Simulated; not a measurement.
## What other settings do to the phonons of Ba2H3I (P-3m1)

Wanted: the effect of changed and faulty phonon settings on Ba2H3I (P-3m1).

Calculated with an electronic-structure code; DFT PBEsol, scalar-relativistic, plane waves, PseudoDojo norm-conserving pseudopotentials.

## (1) Starting point

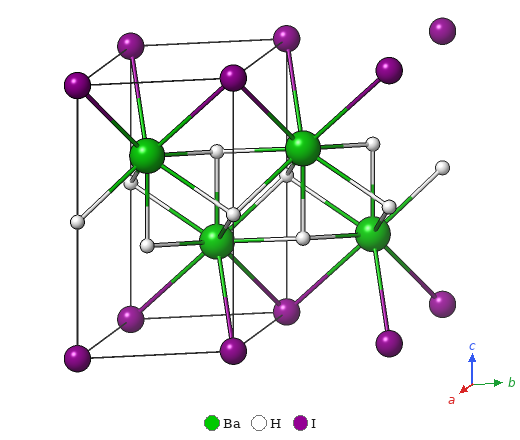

Start, viewed slightly off an axis; barium green, hydrogen white, iodine purple. 1×2×1 cells are drawn. Bonds to atoms that aren't drawn are left out. Some periodic images of atoms are drawn too.

## (2) Zone-centre response

The cell comes from relaxations at this level that are not shown. The zone centre is the only wavevector solved here; it holds the modes that light can see, as far as symmetry allows. No field response is asked.

File input.yaml:

```yaml
crystal:
  lattice:
    - [4.4292471833, 0.0, 0.0]
    - [-2.2146235917, 3.8358405804, 0.0]
    - [0.0, 0.0, 7.9148717423]
  atoms:
    - { symbol: Ba, position: [0.6666666667, 0.3333333333, 0.6855189978] }
    - { symbol: Ba, position: [0.3333333333, 0.6666666667, 0.3144810022] }
    - { symbol: H, position: [0.6666666667, 0.3333333333, 0.3562193981] }
    - { symbol: H, position: [0.3333333333, 0.6666666667, 0.6437806019] }
    - { symbol: H, position: [0.0, 0.0, 0.5] }
    - { symbol: I, position: [0.0, 0.0, 0.0] }
kpoints:
  mp_grid: { grid: [6, 6, 4] }
hamiltonian:
  xc: pbesol
  pseudopotentials: { kind: nc, accuracy: standard }
scf:
  occupations: { method: fixed }
output:
  eigenvalues: true
phonons:
  method: dfpt
```

Started as:

```sh
$ dft run input.yaml --threads 4 --pin off --max-ram 7168MiB --backend cpu --events-out ev --progress --plain --runs-dir out
```

Numbers of over 12 decimals in the logs are rounded to 6 here.

The log of the run:

```text
Engine: dft, aarch64-unknown-linux-gnu
Pseudopotentials: kind: nc
Pseudopotential: Ba, nc, valence charge 10, recommended cutoff 770 eV (normal), Ba.nc.paw (PseudoDojo's, or run here from an input of PseudoDojo's; its table is named by hamiltonian.pseudopotentials.accuracy)
Pseudopotential: H, nc, valence charge 1, recommended cutoff 979.609905 eV (normal), H.nc.paw (PseudoDojo's, or run here from an input of PseudoDojo's; its table is named by hamiltonian.pseudopotentials.accuracy)
Pseudopotential: I, nc, valence charge 7, recommended cutoff 952.398519 eV (normal), I.nc.paw (PseudoDojo's, or run here from an input of PseudoDojo's; its table is named by hamiltonian.pseudopotentials.accuracy)
Functional definition: PBEsol
  exchange = pbesol_x
  correlation = pbesol_c
Crystal: 6 atoms, lattice volume = 134.473 Å³
Basis set: ecut = 979.609905 eV, 9353 PW (Γ), exchange–correlation on 96×96×162 points (8 copies of the dense FFT grid, shifted against one another)
Bands: 21, of which v1, the nominal top of the filled ones, is band 15 counted from 1 (14 counted from 0)
Symmetry: 12 space group operations
k-points: 47 of 144 (irreducible under 2 space group operations, time reversal used)
Non-local potential: Ba, projectors of the file, l = 0: 2, l = 1: 2, l = 2: 2, l = 3: 2
Non-local potential: H, projectors of the file, l = 0: 2, l = 1: 1
Non-local potential: I, projectors of the file, l = 0: 2, l = 1: 2, l = 2: 2, l = 3: 2
Initial density: superposition of atomic densities (chi_scale 0.1, normalization cell, long waves kept (reshape's long-wave potential 0.14 eV rms))
Initial wavefunctions: pseudopotential atomic-orbital guess
Functional: x = pbesol(κ = 0.804, μ = 0.123457), c = pbesol(β = 0.046)
SCF iter   1: F=—  HF=-1935.025608 eV  |F-HF|=—  |Δ(HF+E_count)|=         —  Δρ=6.46e-2  dr2=3.20e1  ethr=3.10e-3  ⟨swp⟩=7.1  Hψ=6238  notcnv=0  defer=166
preconditioner: auto → Resta (q_TF=auto, 2.125 Å⁻¹)  ε∞=3.3  [insulator: Δε(μ)=0.036 eV  Ē_g=10.836 eV  n_scr=22 (ndim 8)  ℏωp=16.3 eV  f_vac=0.000  ε∞_Penn≈3.3]
SCF iter   2: F=—  HF=-1929.214410 eV  |F-HF|=—  |Δ(HF+E_count)|=    5.81e0  Δρ=2.04e-2  dr2=1.08e0  ethr=3.10e-3  ⟨swp⟩=6.3  Hψ=3228  notcnv=0  defer=156
SCF iter   3: F=—  HF=-1928.914228 eV  |F-HF|=—  |Δ(HF+E_count)|=   3.00e-1  Δρ=8.84e-3  dr2=2.44e-1  ethr=3.10e-3  ⟨swp⟩=2.6  Hψ=1536  notcnv=0  defer=174
SCF iter   4: F=—  HF=-1928.854201 eV  |F-HF|=—  |Δ(HF+E_count)|=   6.00e-2  Δρ=2.27e-3  dr2=1.02e-2  ethr=8.14e-4  ⟨swp⟩=3.8  Hψ=2130  notcnv=0  defer=182
SCF iter   5: F=—  HF=-1928.856201 eV  |F-HF|=—  |Δ(HF+E_count)|=   2.00e-3  Δρ=3.20e-4  dr2=1.68e-4  ethr=3.41e-5  ⟨swp⟩=5.8  Hψ=2132  notcnv=0  defer=187
SCF iter   6: F=—  HF=-1928.856326 eV  |F-HF|=—  |Δ(HF+E_count)|=   1.25e-4  Δρ=6.48e-5  dr2=5.05e-6  ethr=5.60e-7  ⟨swp⟩=2.4  Hψ=1685  notcnv=0  defer=187
SCF iter   7: F=—  HF=-1928.856329 eV  |F-HF|=—  |Δ(HF+E_count)|=   2.48e-6  Δρ=1.13e-5  dr2=2.02e-7  ethr=1.68e-8  ⟨swp⟩=3.0  Hψ=1635  notcnv=0  defer=183
SCF iter   8: F=—  HF=-1928.856350 eV  |F-HF|=—  |Δ(HF+E_count)|=   2.09e-5  Δρ=2.34e-6  dr2=9.97e-9  ethr=6.73e-10  ⟨swp⟩=2.6  Hψ=1728  notcnv=0  defer=183
SCF iter   9: F=—  HF=-1928.856350 eV  |F-HF|=—  |Δ(HF+E_count)|=   2.90e-9  Δρ=4.96e-7  dr2=3.86e-10  ethr=3.32e-11  ⟨swp⟩=2.4  Hψ=1678  notcnv=0  defer=183
SCF iter  10: F=-1928.856350 eV  HF=-1928.856350 eV  |F-HF|=1.59e-12  |Δ(HF+E_count)|=  1.57e-10  Δρ=1.05e-7  dr2=2.05e-11  ethr=1.00e-12  ⟨swp⟩=28.7  Hψ=13406  notcnv=0
SCF 1 converged in 10 iterations: F = -1928.856350 eV  dr2 = 2.05e-11
DFPT response loops at Γ: preconditioner auto → Resta (q_TF=auto, 2.125 Å⁻¹)  ε∞=5.4 (no band partly filled); β = 1.00, the filter's whole step (`scf.mixing.beta` (0.50) is not read by the response loops at its default; to damp them type it under 1.00, their step now; it binds the ground state too); Broyden in place of MSR1
SCF converged after 10 iterations
Free energy (F): -1928.856350 eV
Harris-Foulkes:  -1928.856350 eV  (|F-HF|=1.59e-12)
Internal energy: -1928.856350 eV  (E = F + TS)
E sigma→0 (E₀):  -1928.856350 eV
Fermi energy:    6.620540 eV
--- Per-component energies (eV) ---
  E_band       = -115.635165
  E_kinetic    = 487.696121
  E_local      = -895.149251  (includes V_loc(G=0)·N_el)
  E_nonlocal   = 260.008459
  E_hartree    = 220.146489
  E_xc         = -493.331826
  E_vxc        = -408.483446  (∫ρ·V_xc dr)
  E_ewald      = -1508.226342
  E_smearing   = -0.000000  (= −TS)
  E_closure    = -0.000000  (closes the sum)
  Σ components = -1928.856350   (vs F -1928.856350, Δ=0.00e0)
--- Band table (eV; the first three rows and the last of 47) ---
  k-point 0: bands = [... 11 lower, 4.2662, 4.2662, 4.3744, 6.5763, 9.1653, 9.3145, 9.3145, 9.4132, ... 2 higher]
  k-point 1: bands = [... 11 lower, 4.2550, 4.2550, 4.4105, 6.5958, 9.1975, 9.1975, 9.2626, 9.6535, ... 2 higher]
  k-point 2: bands = [... 11 lower, 4.2439, 4.2439, 4.4663, 6.6205, 9.1120, 9.1120, 9.3547, 10.0048, ... 2 higher]
  k-point 46: bands = [... 11 lower, 3.5908, 4.5239, 4.6912, 4.8729, 9.3566, 9.5293, 9.9027, 10.6190, ... 2 higher]
--- Phonons (Γ-DFPT): 8 representative perturbations + reference, on 47 of 144 k-points (Σ response iterations 28) ---
  k mesh reduced under 2 symmetry operations, with k and −k counted as one. Each operation leaves every solved perturbation unchanged. A smaller set is not used because it would not reduce the number of displacements times k-points to solve
  ASR residual: 1.577e-4 → 0.000e0 eV/Å²; symmetrization residual: 3.592e-7 eV/Å²
  ASR residual per site (eV/Å²): 1.58e-4 1.58e-4 1.92e-5 1.92e-5 3.01e-5 9.65e-5
  Γ frequencies (cm⁻¹): 0.00 0.00 0.00 68.30 68.30 69.88 69.88 94.34 125.87 460.13 460.13 576.68 709.29 740.42 849.10 849.10 868.67 868.67
  non-analytic LO–TO correction: not included (Born effective charges unavailable; polar crystals: no LO–TO splitting at Γ)
```

The job ended after 4.7 min (4 threads of Arm Neoverse N1, shared host; peak memory 2.2 GiB).

The column dr2 measures how far the density is from self-consistency, as an energy; F and HF (Harris–Foulkes) agree once it is small.

This step gave:

- gap on the k-mesh: 2.025 eV
- volume per atom: 22.41 Å³
- sum-rule residual before enforcement: 1.58e-4 eV/Å²
- point group: -3m
- highest optical mode at the zone centre (no LO-TO term): 868.7 cm⁻¹
- lowest optical zone-centre mode: 68.3 cm⁻¹

Without the LO-TO term. Patterns of degenerate modes are one choice out of their space. Modes at Γ, with each element's share of the kinetic energy:

```csv
mode,frequency (cm⁻¹),symmetry,Ba %,H %,I %
1,0.0,acoustic,68,1,31
2,0.0,acoustic,68,1,31
3,0.0,acoustic,68,1,31
4,68.3,Eu,31,0,69
5,68.3,Eu,31,0,69
6,69.9,Eg,100,0,0
7,69.9,Eg,100,0,0
8,94.3,A2u,31,0,69
9,125.9,A1g,100,0,0
10,460.1,Eu,1,99,0
11,460.1,Eu,1,99,0
12,576.7,A2u,0,100,0
13,709.3,A1g,0,100,0
14,740.4,A2u,1,99,0
15,849.1,Eg,0,100,0
16,849.1,Eg,0,100,0
17,868.7,Eu,0,100,0
18,868.7,Eu,0,100,0
```

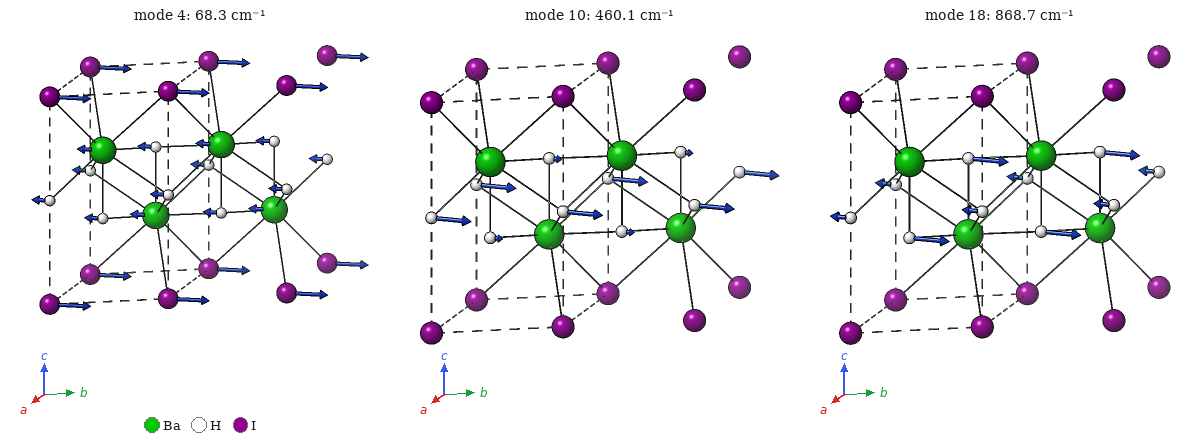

Displacement patterns of modes 4, 10 and 18 at Γ; arrows are exaggerated. Bonds to atoms that aren't drawn are left out. 1×2×1 cells are drawn. Some periodic images of atoms are drawn too.

Before it was imposed, the acoustic sum rule was missed by 1.6e-4 eV/Å². Small misses are needed for a sound result but don't prove that mesh and cutoff are converged. The lowest optical mode is real, 68.3 cm⁻¹.

## (3) Test: the unrelaxed cell

The change under test: the unrelaxed cell. Away from rest the second derivatives are not those of a minimum. Against the base run the input also has a 2×2×1 q mesh and a cap on SCF iterations.

File input.yaml:

```yaml
crystal:
  lattice:
    - [4.5364032317, 0.0, 0.0]
    - [-2.2682016159, 3.9286404405, 0.0]
    - [0.0, 0.0, 8.11955412]
  atoms:
    - { symbol: Ba, position: [0.66666667, 0.33333333, 0.68471938] }
    - { symbol: Ba, position: [0.33333333, 0.66666667, 0.31528062] }
    - { symbol: H, position: [0.66666667, 0.33333333, 0.35610052] }
    - { symbol: H, position: [0.33333333, 0.66666667, 0.64389948] }
    - { symbol: H, position: [0.0, 0.0, 0.5] }
    - { symbol: I, position: [0.0, 0.0, 0.0] }
kpoints:
  mp_grid: { grid: [6, 6, 4] }
hamiltonian:
  xc: pbesol
  pseudopotentials: { kind: nc, accuracy: standard }
scf:
  occupations: { method: fixed }
  max_iter: 100
output:
  eigenvalues: true
phonons:
  method: dfpt
  dielectric: true
  rigid_motions: translations
  qmesh: [2, 2, 1]
  temperatures: { t_max: 1000, t_step: 50 }
  qpath:
    path:
      - [[0.0, 0.0, 0.0], [0.5, 0.0, 0.0], [0.33333333, 0.33333333, 0.0], [0.0, 0.0, 0.0], [0.0, 0.0, 0.5], [0.5, 0.0, 0.5], [0.33333333, 0.33333333, 0.5], [0.0, 0.0, 0.5]]
      - [[0.5, 0.0, 0.5], [0.5, 0.0, 0.0]]
      - [[0.33333333, 0.33333333, 0.5], [0.33333333, 0.33333333, 0.0]]
    npoints: 10
```

The log of the run:

```text
Warning: phonons: the dynamical matrix that this run interpolates holds no multipole term above the dipole-dipole one, and a site of this crystal is no centre of inversion, so its interpolated transverse optical and acoustic branches and sound speeds can stay off near Gamma, and the density of states and the thermodynamics with them. What a run solves at a wave vector of phonons.qpoints, Gamma apart, where the deck admits one, is free of this, and under fd what a larger phonons.supercell samples
Engine: dft, aarch64-unknown-linux-gnu
Pseudopotentials: kind: nc
Pseudopotential: Ba, nc, valence charge 10, recommended cutoff 770 eV (normal), Ba.nc.paw (PseudoDojo's, or run here from an input of PseudoDojo's; its table is named by hamiltonian.pseudopotentials.accuracy)
Pseudopotential: H, nc, valence charge 1, recommended cutoff 979.609905 eV (normal), H.nc.paw (PseudoDojo's, or run here from an input of PseudoDojo's; its table is named by hamiltonian.pseudopotentials.accuracy)
Pseudopotential: I, nc, valence charge 7, recommended cutoff 952.398519 eV (normal), I.nc.paw (PseudoDojo's, or run here from an input of PseudoDojo's; its table is named by hamiltonian.pseudopotentials.accuracy)
Functional definition: PBEsol
  exchange = pbesol_x
  correlation = pbesol_c
Crystal: 6 atoms, lattice volume = 144.706 Å³
Basis set: ecut = 979.609905 eV, 10043 PW (Γ), exchange–correlation on 96×96×180 points (8 copies of the dense FFT grid, shifted against one another)
Bands: 21, of which v1, the nominal top of the filled ones, is band 15 counted from 1 (14 counted from 0)
Symmetry: 12 space group operations
k-points: 47 of 144 (irreducible under 2 space group operations, time reversal used)
Non-local potential: Ba, projectors of the file, l = 0: 2, l = 1: 2, l = 2: 2, l = 3: 2
Non-local potential: H, projectors of the file, l = 0: 2, l = 1: 1
Non-local potential: I, projectors of the file, l = 0: 2, l = 1: 2, l = 2: 2, l = 3: 2
Initial density: superposition of atomic densities (chi_scale 0.1, normalization cell, long waves kept (reshape's long-wave potential 0.17 eV rms))
Initial wavefunctions: pseudopotential atomic-orbital guess
Functional: x = pbesol(κ = 0.804, μ = 0.123457), c = pbesol(β = 0.046)
SCF iter   1: F=—  HF=-1934.590273 eV  |F-HF|=—  |Δ(HF+E_count)|=         —  Δρ=6.10e-2  dr2=3.12e1  ethr=3.10e-3  ⟨swp⟩=7.1  Hψ=6261  notcnv=0  defer=167
preconditioner: auto → Resta (q_TF=auto, 2.099 Å⁻¹)  ε∞=3.2  [insulator: Δε(μ)=0.035 eV  Ē_g=10.721 eV  n_scr=22 (ndim 8)  ℏωp=15.7 eV  f_vac=0.000  ε∞_Penn≈3.2]
SCF iter   2: F=—  HF=-1929.092759 eV  |F-HF|=—  |Δ(HF+E_count)|=    5.50e0  Δρ=1.93e-2  dr2=9.67e-1  ethr=3.10e-3  ⟨swp⟩=6.4  Hψ=3275  notcnv=0  defer=159
SCF iter   3: F=—  HF=-1928.835606 eV  |F-HF|=—  |Δ(HF+E_count)|=   2.57e-1  Δρ=8.48e-3  dr2=2.29e-1  ethr=3.10e-3  ⟨swp⟩=2.1  Hψ=1462  notcnv=0  defer=162
SCF iter   4: F=—  HF=-1928.785147 eV  |F-HF|=—  |Δ(HF+E_count)|=   5.05e-2  Δρ=2.07e-3  dr2=1.05e-2  ethr=7.62e-4  ⟨swp⟩=3.7  Hψ=2089  notcnv=0  defer=183
SCF iter   5: F=—  HF=-1928.787444 eV  |F-HF|=—  |Δ(HF+E_count)|=   2.30e-3  Δρ=3.06e-4  dr2=1.48e-4  ethr=3.49e-5  ⟨swp⟩=5.8  Hψ=2100  notcnv=0  defer=187
SCF iter   6: F=—  HF=-1928.787587 eV  |F-HF|=—  |Δ(HF+E_count)|=   1.42e-4  Δρ=6.33e-5  dr2=7.04e-6  ethr=4.94e-7  ⟨swp⟩=2.9  Hψ=1767  notcnv=0  defer=187
SCF iter   7: F=—  HF=-1928.787594 eV  |F-HF|=—  |Δ(HF+E_count)|=   6.86e-6  Δρ=1.70e-5  dr2=4.84e-7  ethr=2.35e-8  ⟨swp⟩=2.3  Hψ=1521  notcnv=0  defer=187
SCF iter   8: F=—  HF=-1928.787645 eV  |F-HF|=—  |Δ(HF+E_count)|=   5.13e-5  Δρ=3.04e-6  dr2=1.95e-8  ethr=1.61e-9  ⟨swp⟩=2.7  Hψ=1751  notcnv=0  defer=187
SCF iter   9: F=—  HF=-1928.787645 eV  |F-HF|=—  |Δ(HF+E_count)|=   1.19e-8  Δρ=6.00e-7  dr2=7.90e-10  ethr=6.51e-11  ⟨swp⟩=2.9  Hψ=1733  notcnv=0  defer=187
SCF iter  10: F=-1928.787645 eV  HF=-1928.787645 eV  |F-HF|=6.82e-13  |Δ(HF+E_count)|=  2.62e-10  Δρ=9.57e-8  dr2=2.14e-11  ethr=1.00e-12  ⟨swp⟩=28.7  Hψ=13368  notcnv=0
SCF 1 converged in 10 iterations: F = -1928.787645 eV  dr2 = 2.14e-11
DFPT response loops at Γ: preconditioner auto → Resta (q_TF=auto, 2.099 Å⁻¹)  ε∞=5.3 (no band partly filled); β = 1.00, the filter's whole step (`scf.mixing.beta` (0.50) is not read by the response loops at its default; to damp them type it under 1.00, their step now; it binds the ground state too); Broyden in place of MSR1
── the response to a field inside a basis, on 6×6×4 k-points: an SCF that follows is theirs, and a resumed run solves both again ──
Bands: 16, of which v1, the nominal top of the filled ones, is band 15 counted from 1 (14 counted from 0)
k-points: 42 of 144 (irreducible under 4 space group operations)
[...]
Eigensolver: Dense (42 Hₖ)
[...]
SCF 1 converged in 3 iterations: F = -1928.780004 eV  dr2 = 5.33e-9
DFPT response loops at Γ: preconditioner auto → Resta (q_TF=auto, 2.099 Å⁻¹)  ε∞=5.0 (no band partly filled); β = 1.00, the filter's whole step (`scf.mixing.beta` (0.50) is not read by the response loops at its default; to damp them type it under 1.00, their step now; it binds the ground state too); Broyden in place of MSR1
WARN: field response: ε∞ stands inside a basis, on 6×6×4 points; the force constants stand on the 6×6×4 k-mesh, whose period is 12.57 times the interband length at k = (0.0000, 0.0000, -0.5000), direct gap 2.494 eV, under 14: take them and everything formed from them as unconverged, and compare with a denser kpoints.mp_grid
NSCF: frozen V_eff on 24 k-points
NSCF: frozen V_eff on 94 k-points
DFPT response loops at q = (0, -0.5, 0) (fractional): preconditioner auto → Resta (q_TF=auto, 2.099 Å⁻¹)  ε∞=5.3 (no band partly filled); β = 1.00, the filter's whole step (`scf.mixing.beta` (0.50) is not read by the response loops at its default; to damp them type it under 1.00, their step now; it binds the ground state too); Broyden in place of MSR1
```

Elapsed: 8.5 min, on 4 threads; peak memory 2.8 GiB.

The run was cut off at the time limit after its SCF cycle had converged; no result of it is taken.

The fault put into the input: phonons at the unrelaxed input cell.

(Continued in part 2 of 2.)

[Logs are printed without paths, hosts, clocks, repeated set-up lines and the standing remarks that a program may print on its own settings, such as how far it seeks lower states.]

[Hosts, paths, dates, database ids (printed as entryN), source tags and the programs' standing remarks are cut or masked in the printed files.]
